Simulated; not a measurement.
# Mg2− (quartet): correlated methods under varied settings

What do other methods and options give for Mg2− (quartet) at this geometry, and how long do they take?

Program: an electronic-structure code, Gaussian basis. Level of theory: the settings change from run to run. These are calculated values, not measurements.

18 further runs of the same task are left out: 9 that didn't finish, 9 set aside as unsound or not needed. Runs told in other sessions of the task aren't counted.

### 1 What is computed

The geometry is a PBE0/def2-TZVPD stationary point (not a proven minimum).

2 atoms, charge -1, spin multiplicity 4.

Atoms are counted from 1 here; the program's logs count them from 0.

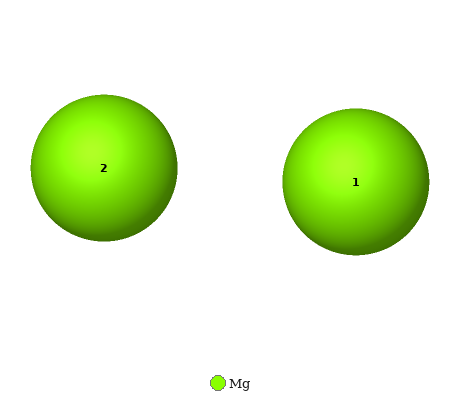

The geometry (magnesium green); atoms are numbered from 1 in the order of the file.

As a file:

| atom | x (Å) | y (Å) | z (Å) |
| --- | --- | --- | --- |
| Mg1 | 0.00000 | 0.00000 | 0.00000 |
| Mg2 | 0.00000 | 0.00000 | 2.70660 |

### 2 CCSD/cc-pVTZ-DK

Contents of in.yaml:

```yaml
crystal:
  periodic: [false, false, false]
  atoms:
    - {symbol: Mg, position_ang: [0.000000, 0.000000, 0.000000]}
    - {symbol: Mg, position_ang: [0.000000, 0.000000, 2.706600]}
basis:
  gaussian: {orbitals: cc-pVTZ-DK}
total_charge: -1
magnetization: {spin_polarized: false, initial_magnetization: 3}
hamiltonian: {xc: {name: r2SCAN}}
correlation: {method: ccsd, electrons: outside_noble_gas}
scf: {omitted_lower_state_checks: [cluster_reference]}
output: {forces: true}
```

Started as:

```bash
$ dft run in.yaml --threads 1 --pin off --events-out ev --progress --plain --max-ram 2393MiB
```

Log, shortened:

```text
Functional definition: r2SCAN
  name "r2SCAN"
  cite "Furness, Kaplan, Ning, Perdew & Sun, J. Phys. Chem. Lett. 11, 8208 (2020) doi:10.1021/acs.jpclett.0c02405"
  cite "Furness, Kaplan, Ning, Perdew & Sun, J. Phys. Chem. Lett. 11, 9248 (2020) doi:10.1021/acs.jpclett.0c03077"
  parent r2scan
[...]
395 factors; integrals over basis functions are off by at most 6.4e-4 eV
[...]
mean field -10903.08763012 eV, -400.6810800286 hartree, gradient 2.6e-6 eV, S^2 3.750000; 10 other end points of the search recorded, 0 dependent functions left out
10 core orbitals not correlated: weight in the atoms' cores, before any rotation towards them, 1.000 or more for the frozen orbitals, at most 0.000 for the correlated occupied ones
reference -10878.58318415 eV, -399.7805582492 hartree; 4, 1 occupied and 54, 57 virtual orbitals, 395 factors
second order -1.76957782 eV of doubles, -0.11095899 eV of singles
cycle   1  -2.02797747 eV  change   -1.5e-1 eV  update   6.7e-2
[...]
cycle  16  -2.14438747 eV  change    7.6e-9 eV  update   9.0e-8
[...]
Total energy: -10880.72757163 eV, -399.8593630353 hartree
Relativity: scalar
Atom 0 at     0.000000     0.000000     0.000000 Å, force    -0.000000    -0.000000    -0.063553 eV/Å
Atom 1 at     0.000000     0.000000     2.706600 Å, force    -0.000000     0.000000     0.063553 eV/Å
Dipole moment:     0.000000    -0.000000     0.000000 e Å
Checks for a lower state left out: cluster_reference
```

Wall time 12 s (1 thread of AMD EPYC 9B45, shared host).

From the report: correlation -2.1444 eV; T1 0.033; largest double amplitude 0.08. The orbitals are Kohn-Sham ones, so correlation energy and T1 don't compare with those on Hartree-Fock orbitals.

### 3 CCSD on UHF/x2c-TZVPPall

Contents of in.yaml:

```yaml
crystal:
  periodic: [false, false, false]
  atoms:
    - {symbol: Mg, position_ang: [0.000000, 0.000000, 0.000000]}
    - {symbol: Mg, position_ang: [0.000000, 0.000000, 2.706600]}
basis:
  gaussian: {orbitals: x2c-TZVPPall}
total_charge: -1
magnetization: {spin_polarized: true, initial_magnetization: 3}
hamiltonian: {pseudopotentials: {relativity: scalar}}
correlation: {method: ccsd, electrons: outside_noble_gas}
```

The command is unchanged.

Log, shortened:

```text
Functional definition: HF
  name "HF"
  cite "Fock, Z. Phys. 61, 126 (1930) doi:10.1007/BF01340294"
  parent pbe
[...]
558 factors; integrals over basis functions are off by at most 8.8e-4 eV
[...]
mean field -10878.45067627 eV, -399.7756886741 hartree, gradient 3.4e-6 eV, S^2 3.890821; 35 other end points of the search recorded, 0 dependent functions left out
determinant -10878.45067627 eV, -399.7756886741 hartree, with singles and doubles -10880.10878230 eV, -399.8366229468 hartree
determinant -10878.41432698 eV, -399.7743528623 hartree, with singles and doubles -10880.07225059 eV, -399.8352804315 hartree
determinant -10878.32998307 eV, -399.7712532810 hartree, with singles and doubles -10880.17814307 eV, -399.8391719083 hartree
determinant -10877.48949010 eV, -399.7403657340 hartree, with singles and doubles -10878.81418215 eV, -399.7890472688 hartree
[...]
determinant -10874.97043951 eV, -399.6477923324 hartree, with singles and doubles -10876.88503939 eV, -399.7181525801 hartree
determinant -10878.45067627 eV, -399.7756886741 hartree, with singles and doubles -10880.15684379 eV, -399.8383891742 hartree
determinant -10878.41432698 eV, -399.7743528623 hartree, with singles and doubles -10880.05446714 eV, -399.8346269014 hartree
determinant -10878.32998307 eV, -399.7712532810 hartree, with singles and doubles -10880.16097598 eV, -399.8385410294 hartree
10 core orbitals not correlated: weight in the atoms' cores, before any rotation towards them, 1.000 or more for the frozen orbitals, at most 0.000 for the correlated occupied ones
reference -10878.32998307 eV, -399.7712532810 hartree; 4, 1 occupied and 50, 53 virtual orbitals, 558 factors
second order -1.30019011 eV of doubles, -0.00000000 eV of singles
cycle   1  -1.83099250 eV  change    4.2e-7 eV  update   2.1e-6
Total energy: -10880.16097557 eV, -399.8385410141 hartree
Relativity: scalar
```

Wall time 8 s (1 thread of AMD EPYC 9B45, shared host).

From the report: ⟨S²⟩ of the determinant 3.925 (pure quartet: 3.75); correlation -1.8310 eV; T1 0.058; largest double amplitude 0.09.

### 4 CISD/STO-3G

Contents of in.yaml:

```yaml
crystal:
  periodic: [false, false, false]
  atoms:
    - {symbol: Mg, position_ang: [0.000000, 0.000000, 0.000000]}
    - {symbol: Mg, position_ang: [0.000000, 0.000000, 2.706600]}
basis:
  gaussian: {orbitals: STO-3G}
total_charge: -1
magnetization: {spin_polarized: false, initial_magnetization: 3}
correlation: {active_space: {ras: {orbitals: [1, 3, 4], electrons: 5, max_holes: 2, max_particles: 2}, fixed_orbitals: true}}
output: {forces: true}
```

Launched as before.

Log, shortened:

```text
Functional definition: HF
  name "HF"
  cite "Fock, Z. Phys. 61, 126 (1930) doi:10.1007/BF01340294"
  parent pbe
[...]
165 factors; integrals over basis functions are off by at most 2.6e-4 eV
[...]
mean field -10704.89222530 eV, -393.3975332431 hartree, gradient 7.0e-6 eV, S^2 3.750000; 8 other end points of the search recorded, 0 dependent functions left out
reference -10704.89222530 eV, -393.3975332431 hartree; 14, 11 occupied and 4, 7 virtual orbitals, 165 factors
state -10706.22917571 eV, -393.4466652644 hartree
[...]
Total energy: -10706.22917571 eV, -393.4466652644 hartree
Atom 0 at     0.000000     0.000000     0.000000 Å, force     0.000000     0.000000     2.598129 eV/Å
Atom 1 at     0.000000     0.000000     2.706600 Å, force    -0.000000    -0.000000    -2.598129 eV/Å
Dipole moment:     0.000000     0.000000     0.054002 e Å
```

Wall time 0.12 s (1 thread of AMD EPYC 9B45, shared host).

From the report: 64 determinants.

### 5 CCSD(T) on UHF/6-31G*

Contents of in.yaml:

```yaml
crystal:
  periodic: [false, false, false]
  atoms:
    - {symbol: Mg, position_ang: [0.000000, 0.000000, 0.000000]}
    - {symbol: Mg, position_ang: [0.000000, 0.000000, 2.706600]}
basis:
  gaussian: {orbitals: "6-31G*"}
total_charge: -1
magnetization: {spin_polarized: true, initial_magnetization: 3}
hamiltonian: {pseudopotentials: {relativity: none}}
correlation: {method: ccsd_t, electrons: outside_noble_gas}
accuracy: high
scf: {lower_state_search: light}
```

The command is unchanged.

Log, shortened:

```text
Functional definition: HF
  name "HF"
  cite "Fock, Z. Phys. 61, 126 (1930) doi:10.1007/BF01340294"
  parent pbe
[...]
592 factors; integrals over basis functions are off by at most 3.6e-9 eV
[...]
mean field -10861.31820713 eV, -399.1460820460 hartree, gradient 1.3e-8 eV, S^2 3.899316; 35 other end points of the search recorded, 0 dependent functions left out
determinant -10861.31820713 eV, -399.1460820460 hartree, with singles and doubles -10862.88421635 eV, -399.2036318234 hartree
determinant -10861.25748203 eV, -399.1438504400 hartree, with singles and doubles -10862.81310951 eV, -399.2010186954 hartree
determinant -10861.24931486 eV, -399.1435503020 hartree, with singles and doubles -10862.94197068 eV, -399.2057542560 hartree
determinant -10860.32429079 eV, -399.1095562942 hartree, with singles and doubles -10861.58344333 eV, -399.1558292967 hartree
[...]
determinant -10861.31820713 eV, -399.1460820460 hartree, with singles and doubles -10862.94140803 eV, -399.2057335789 hartree
determinant -10861.25748203 eV, -399.1438504400 hartree, with singles and doubles -10862.81342803 eV, -399.2010304009 hartree
determinant -10861.24931486 eV, -399.1435503020 hartree, with singles and doubles -10862.94499706 eV, -399.2058654734 hartree
10 core orbitals not correlated: weight in the atoms' cores, before any rotation towards them, 1.000 or more for the frozen orbitals, at most 0.000 for the correlated occupied ones
reference -10861.24931486 eV, -399.1435503020 hartree; 4, 1 occupied and 24, 27 virtual orbitals, 592 factors
second order -1.16021283 eV of doubles, -0.00000000 eV of singles
cycle   1  -1.69568290 eV  change   -7.0e-7 eV  update   1.6e-6
[...]
cycle  16  -1.69568396 eV  change  -3.8e-10 eV  update  3.3e-10
perturbative correction -0.12054337 eV, -0.0044298871 hartree
Total energy: -10863.06554219 eV, -399.2102954253 hartree
```

It took 2.7 s on 1 thread of AMD EPYC 9B45, shared host.

From the report: ⟨S²⟩ of the determinant 3.932 (pure quartet: 3.75); correlation -1.8162 eV; T1 0.062; largest double amplitude 0.09.

### 6 CCSDT on ROHF/6-31++G**

Contents of in.yaml:

```yaml
crystal:
  periodic: [false, false, false]
  atoms:
    - {symbol: Mg, position_ang: [0.000000, 0.000000, 0.000000]}
    - {symbol: Mg, position_ang: [0.000000, 0.000000, 2.706600]}
basis:
  gaussian: {orbitals: "6-31++G**"}
total_charge: -1
magnetization: {spin_polarized: false, initial_magnetization: 3}
correlation: {method: ccsdt, electrons: outside_noble_gas}
scf: {lower_state_search: off}
output: {forces: true}
```

Launched as before.

Log, shortened:

```text
Functional definition: HF
  name "HF"
  cite "Fock, Z. Phys. 61, 126 (1930) doi:10.1007/BF01340294"
  parent pbe
[...]
635 factors; integrals over basis functions are off by at most 1.1e-7 eV
[...]
mean field -10861.42889440 eV, -399.1501497283 hartree, gradient 2.2e-6 eV, S^2 3.750000; 2 other end points of the search recorded, 0 dependent functions left out
10 core orbitals not correlated: weight in the atoms' cores, before any rotation towards them, 1.000 or more for the frozen orbitals, at most 0.000 for the correlated occupied ones
reference -10861.42889440 eV, -399.1501497283 hartree; 4, 1 occupied and 32, 35 virtual orbitals, 635 factors
second order -1.14042727 eV of doubles, -0.01649018 eV of singles
cycle   1  -1.43792463 eV  change   -2.8e-1 eV  update   8.5e-2
[...]
cycle  20  -1.73001136 eV  change    5.4e-9 eV  update   7.4e-8
[...]
Total energy: -10863.15890576 eV, -399.2137264730 hartree
Atom 0 at     0.000000     0.000000     0.000000 Å, force     0.000000     0.000000    -0.657862 eV/Å
Atom 1 at     0.000000     0.000000     2.706600 Å, force    -0.000000     0.000000     0.657862 eV/Å
Dipole moment:    -0.000000    -0.000000     0.000000 e Å
Checks for a lower state left out: starts, cluster_reference, orbital_swaps, neighbouring_geometries, increment
```

It took 7.5 s on 1 thread of AMD EPYC 9B45, shared host; peak memory 0.26 GiB.

From the report: correlation -1.7300 eV; T1 0.049; largest double amplitude 0.08.

### 7 The runs in one table

| level | correlated | functions | energy (eV) | time |
| --- | --- | --- | --- | --- |
| CCSD/cc-pVTZ-DK (on r2SCAN orbitals) | outside noble gas | 68 | -10880.7276 | 12 s |
| CCSD on UHF/x2c-TZVPPall (relativity set) | outside noble gas | 64 | -10880.1610 | 8 s |
| CISD/STO-3G | outside noble gas | 18 | -10706.2292 | 0.12 s |
| CCSD(T) on UHF/6-31G* | outside noble gas | 38 | -10863.0655 | 2.7 s |
| CCSDT on ROHF/6-31++G** | outside noble gas | 46 | -10863.1589 | 7.5 s |

### 8 Summary of results

```
quantity                                       value
    runs                                           5
quickest                         CISD/STO-3G, 0.12 s
 slowest  CCSD/cc-pVTZ-DK (on r2SCAN orbitals), 12 s
```

**Reading.** Total energies in different bases, with other cores or another treatment of relativity can't be set against each other. CCSD/cc-pVTZ-DK (on r2SCAN orbitals) took 100 times as long as CISD/STO-3G; the jobs differ in more than the method.
